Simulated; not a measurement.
# Charge state 0 of Na_i (void) in MgO (Fm-3m), part 2 of 2

Aim: the structure, spin and electronic states of Na_i (void) in MgO (Fm-3m) with charge 0. The model is a cell of 54 host atoms with 1 Na put in.

Plane-wave PAW DFT, r2SCAN; relaxation and single points of a defect supercell.

So far: Starting point; Geometry, r2SCAN.

## 2. Geometry, r2SCAN (continued)

Level of this step: plane-wave PAW DFT, r2SCAN; relaxation of all atoms of a defect supercell; PAW set soft_1.

The steps of the relaxation:

```tsv
step	energy less that of the first step (eV)	largest force component (eV/Å)
1	0.0000	4.0119
2	-2.3969	2.5979
3	-4.4422	0.3765
4	-4.3223	1.1813
5	-4.4869	0.1423
6	-4.4927	0.0257
7	-4.4928	0.0031
```

Relaxation step 4 was tried and not accepted.

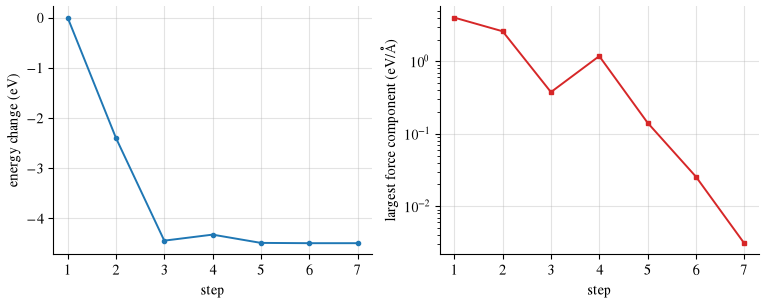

Energy and largest force along the relaxation.

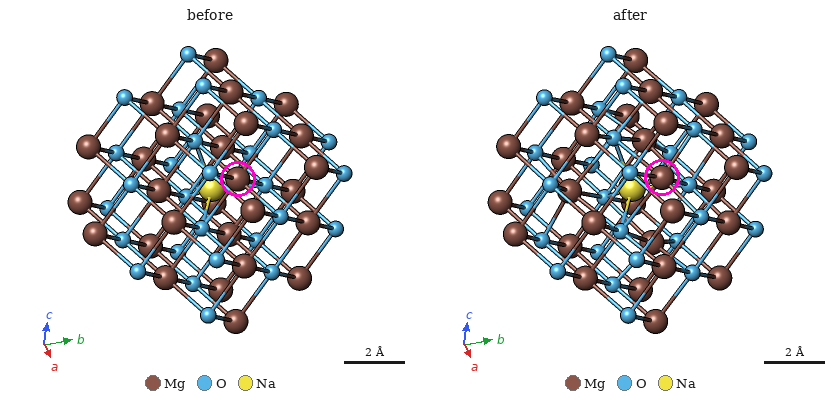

Before and after: the atoms that start within 5 Å of the centre. Mg25, which moves most, is ringed if it is among them.

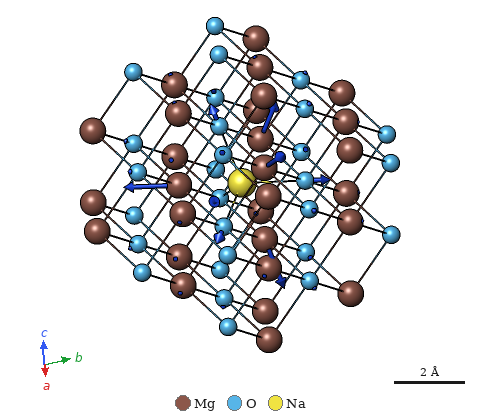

Displacements in the relaxation from the typed sites near the centre, exaggerated, the mean shift taken out; the longest in the cell stands for 0.32 Å.

The atoms that moved most (Å, from the sites as typed, ahead of the random displacement, the mean shift of all atoms taken out):

```tsv
atom	dx	dy	dz	length
Mg25	0.183	0.184	0.184	0.318
Mg19	-0.183	0.181	-0.183	0.315
Mg7	0.181	-0.183	-0.182	0.315
Mg29	-0.183	-0.183	0.181	0.315
O24	-0.075	0.075	0.076	0.130
O2	0.076	0.075	-0.075	0.130
O6	-0.075	-0.075	-0.075	0.130
O12	0.075	-0.075	0.075	0.130
```

The largest force component ends at 0.0031 eV/Å, within the tolerance of 0.02 eV/Å. The energy fell by 4.49 eV, counted from the randomly displaced start.

Neighbours of Na55 at the end:

```tsv
atom	distance (Å)
O2	1.951
O12	1.951
O24	1.951
O6	1.955
Mg25	2.137
Mg7	2.138
Mg29	2.138
Mg19	2.138
```

## 3. Single point on the relaxed structure

Defect states can disperse in a cell of this size, so the energy is taken again at a 2×2×2 shifted mesh, on the relaxed structure. This run also reports how far each state near the gap is spread, and the spin density at the nuclei.

The sampling is now a 2×2×2 shifted mesh.

q0_M1.point/input.yaml reads:

```yaml
crystal:
  checkpoint: "../q0_M1.relax.run"
  host: checkpoint
basis:
  ecutwfc: 500
  xc_grid: 2
hamiltonian:
  xc: r2scan
  pseudopotentials: { kind: paw, paw: { folder: soft_1 } }
kpoints:
  mp_grid: { grid: [2, 2, 2], shift: [0.5, 0.5, 0.5] }
magnetization:
  spin_polarized: true
  initial_magnetization: 1
  spin_locking: { lock_magnetization: hard }
scf:
  occupations: { method: fermi_dirac, width: 0.01 }
  max_iter: 80
output:
  forces: true
  eigenvalues: true
  charged_corrections:
    epsilon: 3.24
    static_epsilon: 10.37
    defect_position: [0.25, 0.25, 0.916667]
  eigenstates: { localisation: true }
  populations: true
  efg: {}
  band_densities: [{ bands: [v1, v1] }, { bands: [c1, c1] }]
  write_density: true
  write_potential: true
  volumetric_format: npy
checkpoint:
  read: "../q0_M1.relax.run"
  write: "../q0_M1.point.run"
  compress: false
  write_wavefunctions: false
  write_every: 100000
```

Launch:

```console
$ dft run input.yaml --threads 4 --pin off --max-ram 7536MiB --backend cpu --events-out ev --progress --plain --runs-dir out
```

Numbers of over 12 decimals in the logs are rounded to 6 here.

Output:

```text
[...]
crystal.checkpoint: the structure is that of <dir>, a `relax` run, at its step 7: its result, under r2scan at a charge of 0 e; 55 atoms read, 0 with a starting moment; crystal.structure_sha256 for this input is
[...]
Crystal: 55 atoms, lattice volume = 502.776 Å³
Basis set: ecut = 500 eV, 12675 PW (Γ), exchange–correlation on 144×144×144 points (8 copies of the dense FFT grid, shifted against one another)
Bands: 276, of which v1, the nominal top of the filled ones, is band 221 counted from 1 (220 counted from 0)
Symmetry: 1 space group operations
[...]
k-points: 4 of 8 (time reversal used)
[...]
Stability of the state it starts from, as read at its close in the collinear treatment: not read, because the mixer in use, unlike msr1, does not test its closes by its own steps (another_mixer); its run was given moments
Starting moments: Σ|m| = 1 μB on 55 of 55 sites; this step starts from the density that it was given
[...]
SCF iter  10: F=-68932.691215 eV  HF=-68932.691215 eV  |F-HF|=7.42e-10  |Δ(HF+E_count)|=   1.67e-8  Δρ=8.89e-7 (↑8.89e-7 ↓8.43e-7)  dr2=1.10e-8  dr2_τ=1.53e-10  dr2_m=1.13e-10  M=1.000 μB ∫|m|=1.017 μB  ethr=1.50e-11  ⟨swp⟩=6.0  Hψ=10188  notcnv=0
SCF 1 converged in 10 iterations: F = -68932.691215 eV  dr2 = 1.10e-8
[...]
this state was not tested for a lower state beside it, because the mixer in use, unlike msr1, does not test its closes by its own steps (another_mixer; see scf.mixing.algorithm and scf.lower_state_search)
SCF converged after 10 iterations
Magnetization: 1.0000 μB (221.0000 up, 220.0000 down)
Absolute magnetization: 1.0176 μB (∫|ρ↑−ρ↓|, with the PAW one-centre terms)
[...]
Per-site moments (μB) at R_I (Å): [(0.00399978, 0.842368), (0.015493, 0.804792), (0.00377787, 0.842517), [... 52 left out ...]
Free energy (F): -68932.691215 eV
[...]
Internal energy: -68932.691215 eV  (E = F + TS)
E sigma→0 (E₀):  -68932.691215 eV
Fermi energy:    14.407984 (↑ 15.144013, ↓ 10.958553) eV
[...]
--- Forces (eV/Å), atoms counted from 1 ---
  atom   1  Mg     0.00891147     0.00946080     0.03064482
  atom   2  O      0.05029444     0.05207912    -0.08647550
  [... 3 atoms left out ...]
  atom   6  O     -0.03192021    -0.02986767    -0.03044418
  atom   7  Mg    -0.01713189     0.02815447     0.02767444
  [... 4 atoms left out ...]
  atom  12  O      0.05169295    -0.08753072     0.05226340
  atom  13  Mg    -0.03784579     0.02734647    -0.00807340
  [... 5 atoms left out ...]
  atom  19  Mg     0.02878630    -0.01748533     0.02760345
  [... 4 atoms left out ...]
  atom  24  O     -0.08587584     0.04954490     0.04879162
  atom  25  Mg    -0.01997213    -0.02093581    -0.02049404
  [... 3 atoms left out ...]
  atom  29  Mg     0.02837037     0.02740551    -0.01654503
  [... 25 atoms left out ...]
  atom  55  Na    -0.01218752    -0.00757735    -0.00935601
  max |Σ_I F_I| component: 1.06e-2 eV/Å
--- PAW observables at the nuclei: V_zz in 10²¹ V/m², potentials from the cell's mean, atoms counted from 1 ---
  [... 2 lines on atoms farther from the defect left out ...]
  atom   2  O  V_zz =    -2.648495   η = 0.0310   by run symmetry: allowed
            electrostatic potential = -624.858786 V   contact ρ = 2154.679278 e/Å³   contact ρ_s (e/Å³): all electrons +1.278014, valence +1.237832
  [... 6 lines on atoms farther from the defect left out ...]
  atom   6  O  V_zz =    -2.537700   η = 0.0004   by run symmetry: allowed
[...]
atom   7  Mg V_zz =    +2.359487   η = 0.0119   by run symmetry: allowed
[...]
atom  12  O  V_zz =    -2.647002   η = 0.0311   by run symmetry: allowed
[...]
atom  13  Mg V_zz =    -0.597375   η = 0.0992   by run symmetry: allowed
[...]
atom  19  Mg V_zz =    +2.361141   η = 0.0120   by run symmetry: allowed
[...]
atom  24  O  V_zz =    -2.647590   η = 0.0315   by run symmetry: allowed
[...]
atom  25  Mg V_zz =    +2.404813   η = 0.0003   by run symmetry: allowed
[...]
atom  29  Mg V_zz =    +2.358896   η = 0.0123   by run symmetry: allowed
[...]
atom  55  Na V_zz =    +0.078774   η = 0.0644   by run symmetry: allowed
[...]
--- Band table (eV; the first three rows and the last of 8) ---
[...]
[... further k-points left out ...]
--- Löwdin populations: 55 sites ---
  site symbol       q [e]    m [muB]
     0     Mg      8.4483     0.0165
     1      O      7.4294     0.0207
  [... 3 atoms left out ...]
     5      O      7.4293     0.0207
     6     Mg      8.4662     0.0351
  [... 4 atoms left out ...]
    11      O      7.4294     0.0207
    12     Mg      8.4480     0.0162
  [... 5 atoms left out ...]
    18     Mg      8.4663     0.0353
  [... 4 atoms left out ...]
    23      O      7.4294     0.0207
    24     Mg      8.4681     0.0375
  [... 3 atoms left out ...]
    28     Mg      8.4663     0.0352
  [... 25 atoms left out ...]
    54     Na      8.3511     0.0680
  spilling = 0.008524 (of n_electrons = 441.000000)
--- Band densities, each state counted as filled ---
  window                                       electrons  max residual (eV)  cut levels
  bands: [v1, v1]                    1.000000 + 1.000000             1.5e-4           0
  bands: [c1, c1]                    1.000000 + 1.000000             1.6e-4           0
```

It took 2.6 min on 4 threads of Intel Xeon Platinum 8259CL at 2.50GHz (Skylake/Cascade Lake), shared host; peak memory 4 GiB; 9.6 min of CPU time.

Under r2SCAN at a 2×2×2 shifted mesh the largest force component on this structure is 0.09 eV/Å.

From eigenstates.tsv, first k-point; energies on the run's zero. The participation number counts the atoms that a state is spread over, of 55; bands count from 0.

```tsv
spin	band	energy (eV)	occupation	participation	largest share on	share
down	214	7.474	1.00	14.2	O40	0.11
down	215	7.539	1.00	16.1	O6	0.14
down	216	7.612	1.00	27.1	O12	0.06
down	217	7.612	1.00	27.1	O40	0.06
down	218	7.899	1.00	25.3	O12	0.07
down	219	7.899	1.00	25.3	O40	0.07
down	220	14.011	0.00	53.4	Mg19	0.03
down	221	15.890	0.00	49.5	Mg25	0.03
down	222	16.551	0.00	45.7	Mg25	0.04
down	223	16.595	0.00	40.7	Mg19	0.06
down	224	16.595	0.00	40.7	Mg7	0.05
up	215	7.511	1.00	16.5	O6	0.13
up	216	7.582	1.00	27.3	O12	0.06
up	217	7.582	1.00	27.2	O40	0.06
up	218	7.869	1.00	25.5	O54	0.07
up	219	7.869	1.00	25.4	O40	0.07
up	220	13.912	1.00	52.9	Mg19	0.03
up	221	15.789	0.00	48.4	Mg25	0.04
up	222	16.445	0.00	45.4	Mg25	0.04
up	223	16.485	0.00	39.3	Mg19	0.06
up	224	16.486	0.00	39.4	Mg7	0.05
up	225	16.639	0.00	49.3	O6	0.04
```

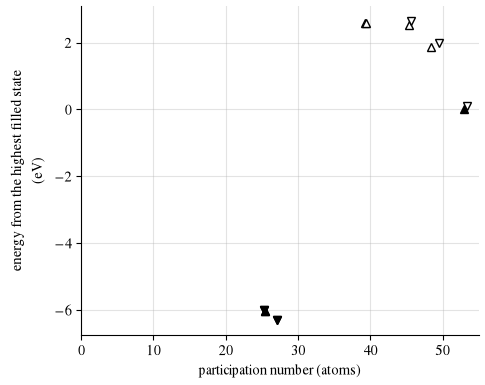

States next to the filling edge at the first k-point: energy against spread. Filled marks are occupied, open marks empty; triangles up and down are the spins.

Löwdin populations of the atoms near the centre, and their excess over far atoms of the same element, which can also hold differences between inequivalent host sites (the log counts sites from 0):

```tsv
atom	distance from the centre (Å)	electrons	excess
Na55	0.00	8.351	-
O12	1.95	7.429	-0.004
O2	1.95	7.429	-0.004
O6	1.95	7.429	-0.004
O24	1.95	7.429	-0.004
Mg7	2.13	8.466	0.016
Mg29	2.14	8.466	0.016
Mg25	2.14	8.468	0.017
```

The atoms' spheres hold 0.45 of the 1 μB, none over 0.02 μB.

Contact couplings A = (2/3) μ0 ge μB gN μN ρs / (2S h), for each element's most abundant magnetic isotope:

```tsv
atom	isotope	distance from the centre (Å)	contact spin density (e/Å³)	A (MHz)
O6	17O	1.95	1.29	-116.0
O24	17O	1.95	1.28	-114.9
O2	17O	1.95	1.28	-114.8
O12	17O	1.95	1.28	-114.7
Na55	23Na	0.00	0.591	103.7
O20	17O	3.52	0.950	-85.4
O30	17O	3.52	0.950	-85.3
O8	17O	3.52	0.950	-85.3
O26	17O	5.46	0.925	-83.1
O36	17O	3.52	0.880	-79.0
```

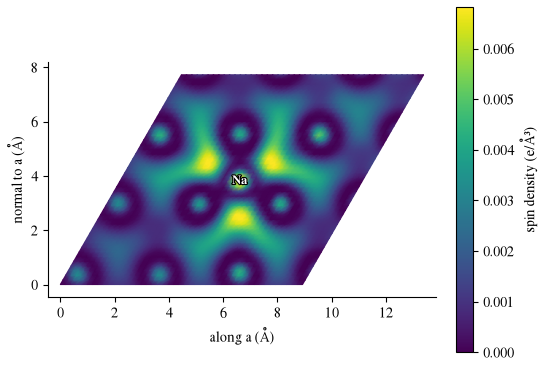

Spin density in the ac plane at fractional y = 0.250, through the centre, with atoms of Na within 0.45 Å of it.

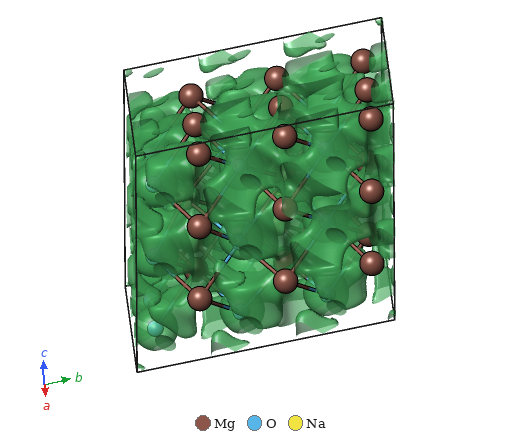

Surface of spin density = 0.0018 e/Å³, which holds about 70 % of the integral of its size. Bonds to atoms that aren't drawn are left out.

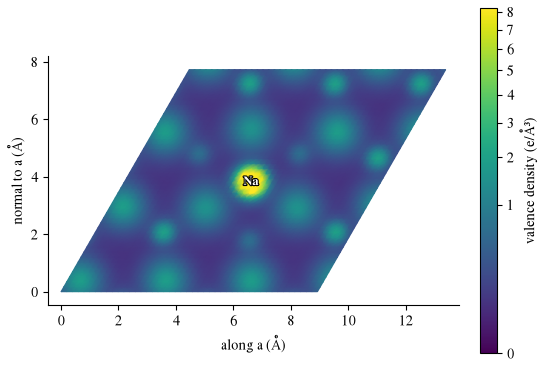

Valence density in the ac plane at fractional y = 0.250, through the centre, with atoms of Na within 0.45 Å of it. It is the smooth field of the valence electrons, not physical close to the nuclei. The colour scale is stretched toward low values.

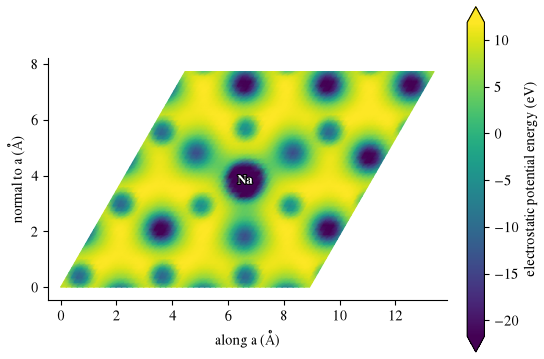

Electrostatic potential energy in the ac plane at fractional y = 0.250, through the centre, with atoms of Na within 0.45 Å of it. With pseudopotentials it is smooth inside the atoms' cores, unlike the true potential.

From the caveats of place-levels on the r2SCAN run of this state at a 2×2×2 shifted mesh, each cut to its opening words:

- charge 0 (1 μB): a band-filling correction moves a carrier to the host's band edge, which changes its energy by -0.673 eV
- charge 0 (1 μB): its moments are held at its close (magnetization.spin_locking), by a field of 0.397 eV a Bohr magneton, and its energy and levels are of the state that this [...]
- charge 0 (1 μB): flagged: stability check not made

## 4. Results

```json
{"charge": "0", "total moment": "1.00 μB, locked in the input", "energy gained in the first finished relaxation of this state as set up": "4.49 eV, from the start as set up", "largest displacement from the places given at the start": "0.32 Å", "neighbours of Na55": "O 1.95, O 1.95, O 1.95, O 1.95, Mg 2.14, Mg 2.14, Mg 2.14, Mg 2.14 Å", "states at the filling edge": "highest filled above lowest empty"}
```

What this shows: At charge 0 the cell relaxes by 4.49 eV from its start (a figure that depends in part on that start) in its first finished relaxation; after the last one (r2SCAN) atoms stand up to 0.32 Å from the places given at the start. place-levels (r2SCAN) holds charge 0 at 1 μB, and puts (+1/0) at 5.72 eV (with band filling) above the valence top, with a gap of 5.68 eV. The energy fell by 4.493 eV from the randomly displaced start; against the sites as typed, Mg25 ends farthest off, by 0.32 Å, once the mean shift is taken out. Under r2SCAN at a 2×2×2 shifted mesh, the highest filled level lies above the lowest empty one, over k-points or spin channels, under a smearing of 0.01 eV. Under r2SCAN at a 2×2×2 shifted mesh, the place-levels run that reads this state adds a band-filling term of -0.67 eV, which it does where it finds carriers beyond a band edge of the host. Under r2SCAN the spin or a carrier reads as spread out; as far as it is, those hyperfine couplings shrink as the cell grows and aren't those of a centre alone. What this leaves open: the images are only 8.9 Å apart; r2SCAN makes the gap too small and tends to spread out bound carriers.

[Logs are printed without paths, hosts, clocks, repeated set-up lines and the standing remarks that a program may print on its own settings, such as how far it seeks lower states.]

[Hosts, paths, dates, database ids (printed as entryN), source tags and the programs' standing remarks are cut or masked in the printed files.]

[A defect's name tells the site on which it was built; relaxed atoms can leave that site.]

[For some hosts the program warned that the k-mesh of the response run may be too coarse for force constants and the static dielectric constant; such warnings are not shown here.]
